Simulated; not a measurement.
# Molecular dynamics of C2H5BrOSi

C2H5BrOSi, SMILES C=CO[SiH2]Br, computed with RKS BLYP-d3bj/6-31G*.

The geometry comes from this level: PBE0-D4/def2-TZVP. Figures and captions count atoms from 1; the log counts them from 0 in places.

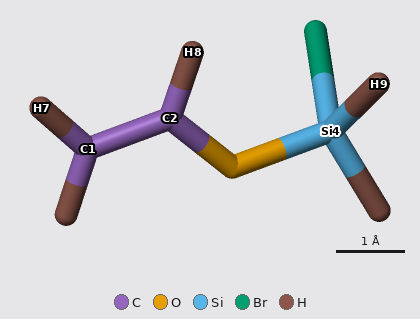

Figure 1. The structure as given in the input (stick view, seen at a tilt; atoms are numbered from 1 in the order of the input).

The input:
```yaml
crystal:
  periodic: [false, false, false]
  atoms:
    - {symbol: C, position_ang: [-0.658707, -1.603707, 1.223339]}
    - {symbol: C, position_ang: [-0.579807, -0.559495, 0.417024]}
    - {symbol: O, position_ang: [0.550956, 0.189313, 0.308224]}
    - {symbol: Si, position_ang: [0.813782, 1.375757, -0.791634]}
    - {symbol: Br, position_ang: [1.040282, 0.535780, -2.829543]}
    - {symbol: H, position_ang: [0.184929, -1.916147, 1.825581]}
    - {symbol: H, position_ang: [-1.582870, -2.160605, 1.286446]}
    - {symbol: H, position_ang: [-1.419420, -0.237398, -0.196362]}
    - {symbol: H, position_ang: [-0.341669, 2.300069, -0.841998]}
    - {symbol: H, position_ang: [2.075624, 2.025334, -0.397977]}
basis:
  gaussian: {orbitals: "6-31G*"}
hamiltonian: {xc: {name: BLYP}, dispersion: d3bj}
md: {timestep: 0.5 fs, n_steps: 30, ensemble: nve, temperature: 300, initial_velocities: maxwell_boltzmann, seed: 524}
```

Machine: 4 threads of Intel Xeon, 15 GiB of memory available, shared host.

Launch command:
```bash
dft run in.yaml --threads 4 --pin off --events-out ev --progress --plain --max-ram 10444MiB
```

Output:
```
Functional definition: BLYP
  name "BLYP"
  cite "Becke, Phys. Rev. A 38, 3098 (1988) doi:10.1103/PhysRevA.38.3098"
  cite "Lee, Yang & Parr, Phys. Rev. B 37, 785 (1988) doi:10.1103/PhysRevB.37.785"
  parameter beta = 0.0042
  parameter a = 0.04918
  parameter b = 0.132
  parameter c = 0.2533
  parameter d = 0.349
  exchange = b88_x(beta = beta)
  correlation = lyp_c(a = a, b = b, c = c, d = d)
1245 factors; their error is unknown
mean field evaluation 1: about -82110.5890 eV, gradient 5.9e1 eV
mean field evaluation 2: about -82083.7055 eV, gradient 1.2e2 eV
mean field evaluation 4: about -82117.7463 eV, gradient 1.4e1 eV
mean field evaluation 8: about -82118.1740 eV, gradient 7.6e-2 eV
mean field evaluation 16: about -82118.0896 eV, gradient 1.3e-4 eV
mean field -82118.08961930 eV, -3017.7841318690 hartree, gradient 1.3e-5 eV, S^2 0.000000; 0 other end points of the search recorded, 0 dependent functions left out
the calculation of the forces begins
reference -82118.08995895 eV, -3017.7841443508 hartree; 37, 37 occupied and 72, 72 virtual orbitals, 1245 factors
md step     0: t =     0.00 fs  T =   300.0 K  F+E_penalty+E_count = -82118.59433447 eV  E_kin = 0.310224 eV  conserved = -82118.28411047 eV  (29 SCF iters)
these checks for a lower state are left out or cut short: starts, cluster_reference, orbital_swaps, neighbouring_geometries, increment
1245 factors; their error is unknown
mean field -82118.09794526 eV, -3017.7844378422 hartree, gradient 5.2e-6 eV, S^2 0.000000; 0 other end points of the search recorded, 0 dependent functions left out
the calculation of the forces begins
reference -82118.09828511 eV, -3017.7844503314 hartree; 37, 37 occupied and 72, 72 virtual orbitals, 1245 factors
md step     1: t =     0.50 fs  T =   307.4 K  F+E_penalty+E_count = -82118.60202335 eV  E_kin = 0.317883 eV  conserved = -82118.28413994 eV  (33 SCF iters)
[... from here on the SCF iterations and repeated set-up lines of each step are left out, up to the last step ...]
md step     2: t =     1.00 fs  T =   306.9 K  F+E_penalty+E_count = -82118.60136623 eV  E_kin = 0.317313 eV  conserved = -82118.28405329 eV  (33 SCF iters)
md step     3: t =     1.50 fs  T =   299.5 K  F+E_penalty+E_count = -82118.59361765 eV  E_kin = 0.309735 eV  conserved = -82118.28388285 eV  (33 SCF iters)
md step     4: t =     2.00 fs  T =   287.9 K  F+E_penalty+E_count = -82118.58138006 eV  E_kin = 0.297704 eV  conserved = -82118.28367654 eV  (33 SCF iters)
md step     5: t =     2.50 fs  T =   275.0 K  F+E_penalty+E_count = -82118.56785328 eV  E_kin = 0.284369 eV  conserved = -82118.28348451 eV  (33 SCF iters)
md step     6: t =     3.00 fs  T =   263.7 K  F+E_penalty+E_count = -82118.55604024 eV  E_kin = 0.272692 eV  conserved = -82118.28334789 eV  (33 SCF iters)
md step     7: t =     3.50 fs  T =   256.1 K  F+E_penalty+E_count = -82118.54809081 eV  E_kin = 0.264799 eV  conserved = -82118.28329157 eV  (33 SCF iters)
md step     8: t =     4.00 fs  T =   253.0 K  F+E_penalty+E_count = -82118.54489558 eV  E_kin = 0.261574 eV  conserved = -82118.28332189 eV  (33 SCF iters)
md step     9: t =     4.50 fs  T =   253.9 K  F+E_penalty+E_count = -82118.54597725 eV  E_kin = 0.262550 eV  conserved = -82118.28342729 eV  (33 SCF iters)
md step    10: t =     5.00 fs  T =   257.3 K  F+E_penalty+E_count = -82118.54968056 eV  E_kin = 0.266102 eV  conserved = -82118.28357858 eV  (33 SCF iters)
md step    11: t =     5.50 fs  T =   261.0 K  F+E_penalty+E_count = -82118.55363364 eV  E_kin = 0.269898 eV  conserved = -82118.28373575 eV  (33 SCF iters)
md step    12: t =     6.00 fs  T =   262.6 K  F+E_penalty+E_count = -82118.55539548 eV  E_kin = 0.271542 eV  conserved = -82118.28385300 eV  (33 SCF iters)
md step    13: t =     6.50 fs  T =   260.4 K  F+E_penalty+E_count = -82118.55316697 eV  E_kin = 0.269273 eV  conserved = -82118.28389386 eV  (33 SCF iters)
md step    14: t =     7.00 fs  T =   253.9 K  F+E_penalty+E_count = -82118.54636032 eV  E_kin = 0.262517 eV  conserved = -82118.28384382 eV  (32 SCF iters)
md step    15: t =     7.50 fs  T =   243.8 K  F+E_penalty+E_count = -82118.53581413 eV  E_kin = 0.252094 eV  conserved = -82118.28371996 eV  (32 SCF iters)
md step    16: t =     8.00 fs  T =   232.0 K  F+E_penalty+E_count = -82118.52351008 eV  E_kin = 0.239941 eV  conserved = -82118.28356864 eV  (34 SCF iters)
md step    17: t =     8.50 fs  T =   220.9 K  F+E_penalty+E_count = -82118.51184518 eV  E_kin = 0.228397 eV  conserved = -82118.28344793 eV  (30 SCF iters)
md step    18: t =     9.00 fs  T =   212.1 K  F+E_penalty+E_count = -82118.50274998 eV  E_kin = 0.219353 eV  conserved = -82118.28339697 eV  (33 SCF iters)
md step    19: t =     9.50 fs  T =   206.6 K  F+E_penalty+E_count = -82118.49707911 eV  E_kin = 0.213660 eV  conserved = -82118.28341927 eV  (33 SCF iters)
md step    20: t =    10.00 fs  T =   204.1 K  F+E_penalty+E_count = -82118.49454694 eV  E_kin = 0.211063 eV  conserved = -82118.28348375 eV  (33 SCF iters)
md step    21: t =    10.50 fs  T =   203.7 K  F+E_penalty+E_count = -82118.49417829 eV  E_kin = 0.210630 eV  conserved = -82118.28354862 eV  (34 SCF iters)
md step    22: t =    11.00 fs  T =   204.4 K  F+E_penalty+E_count = -82118.49494866 eV  E_kin = 0.211365 eV  conserved = -82118.28358363 eV  (34 SCF iters)
md step    23: t =    11.50 fs  T =   205.7 K  F+E_penalty+E_count = -82118.49626081 eV  E_kin = 0.212679 eV  conserved = -82118.28358199 eV  (34 SCF iters)
md step    24: t =    12.00 fs  T =   207.4 K  F+E_penalty+E_count = -82118.49807283 eV  E_kin = 0.214516 eV  conserved = -82118.28355686 eV  (34 SCF iters)
md step    25: t =    12.50 fs  T =   210.0 K  F+E_penalty+E_count = -82118.50072234 eV  E_kin = 0.217194 eV  conserved = -82118.28352856 eV  (34 SCF iters)
md step    26: t =    13.00 fs  T =   213.8 K  F+E_penalty+E_count = -82118.50462094 eV  E_kin = 0.221107 eV  conserved = -82118.28351418 eV  (34 SCF iters)
md step    27: t =    13.50 fs  T =   219.0 K  F+E_penalty+E_count = -82118.50998033 eV  E_kin = 0.226457 eV  conserved = -82118.28352335 eV  (34 SCF iters)
md step    28: t =    14.00 fs  T =   225.4 K  F+E_penalty+E_count = -82118.51664757 eV  E_kin = 0.233090 eV  conserved = -82118.28355750 eV  (34 SCF iters)
md step    29: t =    14.50 fs  T =   232.5 K  F+E_penalty+E_count = -82118.52405711 eV  E_kin = 0.240442 eV  conserved = -82118.28361505 eV  (34 SCF iters)
these checks for a lower state are left out or cut short: starts, cluster_reference, orbital_swaps, neighbouring_geometries, increment
1245 factors; their error is unknown
mean field -82118.04301967 eV, -3017.7824193640 hartree, gradient 5.9e-6 eV, S^2 0.000000; 0 other end points of the search recorded, 0 dependent functions left out
the calculation of the forces begins
reference -82118.04336407 eV, -3017.7824320205 hartree; 37, 37 occupied and 72, 72 virtual orbitals, 1245 factors
1245 factors; their error is unknown
mean field evaluation 256: about -82118.1139 eV, gradient 2.4e0 eV
mean field -82118.04301967 eV, -3017.7824193640 hartree, gradient 1.2e-5 eV, S^2 0.000000; 1 other end points of the search recorded, 0 dependent functions left out
the calculation of the forces begins
reference -82118.04336407 eV, -3017.7824320205 hartree; 37, 37 occupied and 72, 72 virtual orbitals, 1245 factors
md step    30: t =    15.00 fs  T =   239.4 K  F+E_penalty+E_count = -82118.53126145 eV  E_kin = 0.247572 eV  conserved = -82118.28368896 eV  (30 SCF iters)
```

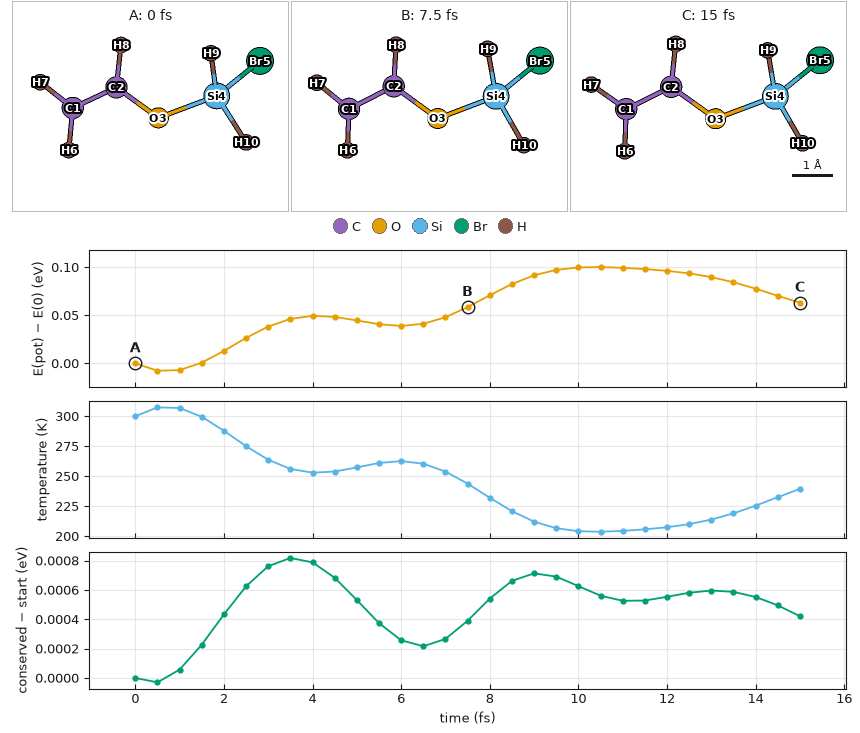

Figure 2. Frames of the molecular dynamics (ball-and-stick, seen at a tilt) above the curves, on which the letters mark them. The trajectory kept here has 31 frames over 15 fs. The temperature starts at 300 K, ranges from 204 to 307 K and averages 218 K over the second half. The potential energy ends 0.063 eV above its first value. The conserved quantity stays within 0.00085 eV. After an unweighted best fit of the last frame on the first, the root-mean-square displacement is 0.10 Å.

```
Total energy: -82118.53160585 eV, -3017.8003745750 hartree
Atom 0 at    -0.706383    -1.637744     1.345132 Å, force     0.092539    -0.283299    -0.492845 eV/Å
Atom 1 at    -0.637709    -0.609718     0.471100 Å, force     0.082859     0.783359     0.096457 eV/Å
Atom 2 at     0.563354     0.138878     0.324159 Å, force    -0.488373     0.043775    -0.207351 eV/Å
Atom 3 at     0.816701     1.427919    -0.761585 Å, force    -0.373895    -1.485253     0.015624 eV/Å
Atom 4 at     1.055699     0.541565    -2.874349 Å, force     0.129954     0.261924     0.321668 eV/Å
Atom 5 at     0.199078    -2.043317     1.836298 Å, force    -0.375386     0.371107    -0.108753 eV/Å
Atom 6 at    -1.642574    -2.215297     1.472830 Å, force     0.370190     0.397616    -0.114905 eV/Å
Atom 7 at    -1.512896    -0.186489    -0.096777 Å, force     0.654769    -0.476224     0.461633 eV/Å
Atom 8 at    -0.411454     2.237813    -0.880310 Å, force    -0.122218     0.342330     0.098228 eV/Å
Atom 9 at     2.042274     2.111120    -0.290312 Å, force     0.029560     0.044665    -0.069756 eV/Å
Dipole moment:    -0.192932     0.199125     0.249264 e Å
```

Trajectory as extended XYZ (Å, eV, eV/Å), 10 of the 31 frames kept, from step=0 to step=30:
```
10
Properties=species:S:1:pos:R:3:forces:R:3 step=0 time_fs=0.0 energy=-82118.59433 temperature=300.0
C    -0.6587   -1.6037    1.2233   -0.0349  -0.5952   0.4625
C    -0.5798   -0.5595    0.4170   -0.6081   0.1324  -0.3804
O     0.5510    0.1893    0.3082    0.7330  -0.0853   0.6192
Si    0.8138    1.3758   -0.7916    0.1138   0.7399  -0.1404
Br    1.0403    0.5358   -2.8295    0.0886  -0.2496  -0.6933
H     0.1849   -1.9161    1.8256    0.2380  -0.1303   0.1992
H    -1.5829   -2.1606    1.2864   -0.2773  -0.2047   0.0544
H    -1.4194   -0.2374   -0.1964   -0.2523   0.1188  -0.1910
H    -0.3417    2.3001   -0.8420   -0.1550   0.1708   0.0013
H     2.0756    2.0253   -0.3980    0.1542   0.1032   0.0686
10
Properties=species:S:1:pos:R:3:forces:R:3 step=3 time_fs=1.5 energy=-82118.59362 temperature=299.5
C    -0.6635   -1.6037    1.2375   -0.1418  -1.0510   0.5823
C    -0.5870   -0.5685    0.4217   -0.8060   0.7613  -0.8127
O     0.5552    0.1886    0.3068    0.2485  -0.4363   0.6661
Si    0.8134    1.3805   -0.7879    0.7842   0.6385  -0.0871
Br    1.0416    0.5364   -2.8336    0.1106  -0.1942  -0.5934
H     0.1983   -1.9405    1.8194   -0.0706   0.0113   0.0397
H    -1.5994   -2.1701    1.2937    0.1575   0.0512   0.0700
H    -1.4581   -0.2368   -0.1899    0.4533  -0.0841   0.2386
H    -0.3547    2.2634   -0.8560   -0.3160   0.4115   0.0225
H     2.1091    2.0321   -0.3725   -0.4198  -0.1084  -0.1260
10
Properties=species:S:1:pos:R:3:forces:R:3 step=7 time_fs=3.5 energy=-82118.54809 temperature=256.1
C    -0.6703   -1.6066    1.2580   -0.1016  -1.1877   0.4223
C    -0.5987   -0.5784    0.4258   -0.6097   1.0321  -0.7444
O     0.5612    0.1866    0.3062   -0.3100  -0.7761   0.6666
Si    0.8138    1.3875   -0.7831    1.0949   0.5177  -0.0660
Br    1.0435    0.5372   -2.8393    0.1366  -0.1200  -0.4592
H     0.2129   -1.9721    1.8120   -0.3986   0.1864  -0.1026
H    -1.6154   -2.1807    1.3058    0.4700   0.2319   0.1060
H    -1.4936   -0.2389   -0.1731    0.8508  -0.1580   0.4100
H    -0.3823    2.2283   -0.8738   -0.2750   0.5063   0.0593
H     2.1387    2.0374   -0.3431   -0.8574  -0.2326  -0.2921
10
Properties=species:S:1:pos:R:3:forces:R:3 step=10 time_fs=5.0 energy=-82118.54968 temperature=257.3
C    -0.6756   -1.6112    1.2742    0.0413  -0.7656  -0.0328
C    -0.6088   -0.5837    0.4272   -0.0237   0.7532  -0.1601
O     0.5654    0.1839    0.3068   -0.6305  -0.9045   0.6076
Si    0.8150    1.3933   -0.7795    0.8211   0.4113  -0.1078
Br    1.0450    0.5377   -2.8437    0.1517  -0.0647  -0.3584
H     0.2147   -1.9916    1.8043   -0.3853   0.2191  -0.0509
H    -1.6166   -2.1833    1.3174    0.3359   0.1503   0.1415
H    -1.5002   -0.2441   -0.1509    0.6085  -0.0177   0.1836
H    -0.4099    2.2144   -0.8858   -0.0365   0.4112   0.0996
H     2.1404    2.0358   -0.3280   -0.8825  -0.1926  -0.3224
10
Properties=species:S:1:pos:R:3:forces:R:3 step=13 time_fs=6.5 energy=-82118.55317 temperature=260.4
C    -0.6808   -1.6171    1.2904    0.1885  -0.0479  -0.6535
C    -0.6189   -0.5876    0.4285    0.8440   0.2211   0.6901
O     0.5687    0.1800    0.3083   -0.8615  -0.9286   0.5033
Si    0.8169    1.3994   -0.7760    0.2203   0.2135  -0.2019
Br    1.0464    0.5382   -2.8483    0.1624  -0.0096  -0.2564
H     0.2087   -2.0065    1.7958   -0.1439   0.1558   0.1158
H    -1.6109   -2.1829    1.3322   -0.0348  -0.0637   0.1725
H    -1.4943   -0.2495   -0.1251    0.0007   0.2473  -0.2498
H    -0.4381    2.2092   -0.8956    0.2713   0.2569   0.1445
H     2.1237    2.0303   -0.3197   -0.6470  -0.0447  -0.2646
10
Properties=species:S:1:pos:R:3:forces:R:3 step=17 time_fs=8.5 energy=-82118.51185 temperature=220.9
C    -0.6872   -1.6250    1.3100    0.2036   0.7610  -1.3474
C    -0.6298   -0.5924    0.4322    1.6886  -0.3333   1.5207
O     0.5712    0.1729    0.3113   -1.0234  -0.8316   0.3257
Si    0.8196    1.4077   -0.7716   -0.8313  -0.2790  -0.3959
Br    1.0485    0.5389   -2.8544    0.1699   0.0630  -0.1178
H     0.1971   -2.0217    1.7890    0.2537   0.0331   0.3397
H    -1.6059   -2.1852    1.3576   -0.4379  -0.2721   0.1825
H    -1.4885   -0.2477   -0.1002   -0.6213   0.4844  -0.6402
H    -0.4658    2.2105   -0.9037    0.5862   0.0864   0.1910
H     2.0818    2.0225   -0.3168    0.0119   0.2880  -0.0584
10
Properties=species:S:1:pos:R:3:forces:R:3 step=20 time_fs=10.0 energy=-82118.49455 temperature=204.1
C    -0.6916   -1.6295    1.3219    0.0573   0.8366  -1.4973
C    -0.6346   -0.5966    0.4381    1.4804  -0.2612   1.4421
O     0.5715    0.1663    0.3140   -1.0298  -0.6883   0.1887
Si    0.8209    1.4137   -0.7687   -1.5249  -0.7626  -0.5331
Br    1.0501    0.5395   -2.8590    0.1707   0.1155  -0.0126
H     0.1937   -2.0318    1.7918    0.3081   0.0402   0.3531
H    -1.6118   -2.1931    1.3811   -0.3438  -0.1749   0.1477
H    -1.4976   -0.2350   -0.0963   -0.3474   0.3146  -0.4247
H    -0.4726    2.2141   -0.9050    0.6605   0.0337   0.2040
H     2.0493    2.0231   -0.3165    0.5688   0.5464   0.1321
10
Properties=species:S:1:pos:R:3:forces:R:3 step=23 time_fs=11.5 energy=-82118.49626 temperature=205.7
C    -0.6959   -1.6326    1.3313   -0.0756   0.4753  -1.2968
C    -0.6368   -0.6012    0.4465    0.8194   0.1379   0.9370
O     0.5704    0.1587    0.3171   -0.9464  -0.5027   0.0598
Si    0.8210    1.4191   -0.7661   -1.7869  -1.1834  -0.5522
Br    1.0517    0.5400   -2.8637    0.1663   0.1645   0.0916
H     0.1964   -2.0408    1.8019    0.0855   0.1618   0.2110
H    -1.6246   -2.2044    1.4078    0.0174   0.0900   0.0735
H    -1.5135   -0.2159   -0.1011    0.2921  -0.0568   0.0462
H    -0.4655    2.2185   -0.9021    0.5696   0.0581   0.1935
H     2.0285    2.0353   -0.3135    0.8585   0.6553   0.2363
10
Properties=species:S:1:pos:R:3:forces:R:3 step=27 time_fs=13.5 energy=-82118.50998 temperature=219.0
C    -0.7018   -1.6355    1.3402   -0.0565  -0.1168  -0.7920
C    -0.6376   -0.6068    0.4601    0.1572   0.6542   0.2915
O     0.5671    0.1476    0.3212   -0.7225  -0.2061  -0.0983
Si    0.8192    1.4249   -0.7634   -1.2017  -1.4547  -0.2938
Br    1.0540    0.5409   -2.8698    0.1502   0.2229   0.2257
H     0.2016   -2.0469    1.8216   -0.2952   0.3440  -0.0315
H    -1.6400   -2.2157    1.4455    0.4019   0.3823  -0.0484
H    -1.5237   -0.1934   -0.1048    0.7960  -0.4380   0.4757
H    -0.4382    2.2268   -0.8918    0.2196   0.1997   0.1463
H     2.0281    2.0725   -0.3022    0.5510   0.4124   0.1247
10
Properties=species:S:1:pos:R:3:forces:R:3 step=30 time_fs=15.0 energy=-82118.53126 temperature=239.4
C    -0.7064   -1.6377    1.3451    0.0925  -0.2833  -0.4928
C    -0.6377   -0.6097    0.4711    0.0829   0.7834   0.0965
O     0.5634    0.1389    0.3242   -0.4884   0.0438  -0.2074
Si    0.8167    1.4279   -0.7616   -0.3739  -1.4853   0.0156
Br    1.0557    0.5416   -2.8743    0.1300   0.2619   0.3217
H     0.1991   -2.0433    1.8363   -0.3754   0.3711  -0.1088
H    -1.6426   -2.2153    1.4728    0.3702   0.3976  -0.1149
H    -1.5129   -0.1865   -0.0968    0.6548  -0.4762   0.4616
H    -0.4115    2.2378   -0.8803   -0.1222   0.3423   0.0982
H     2.0423    2.1111   -0.2903    0.0296   0.0447  -0.0698
```

Summary:

```csv
quantity,value
outcome,finished
mean temperature over the second half,218 K
trajectory,"30 steps, 15 fs"
ensemble,nve
temperature in the input,300 K
time step,0.5 fs
potential energy (last step),−82118.5316 eV
mean-field energy (last step),−82118.0434 eV
dispersion energy (last step),−0.4882 eV
SCF solution under orbital rotations (last step),stable
largest force (length of the vector) (last step),1.532 eV/Å
dipole moment (last step),1.79 D
wall time,19 s (CPU time 69 s)
peak memory,0.17 GiB
```

Remarks:

So short a trajectory is not equilibrated.
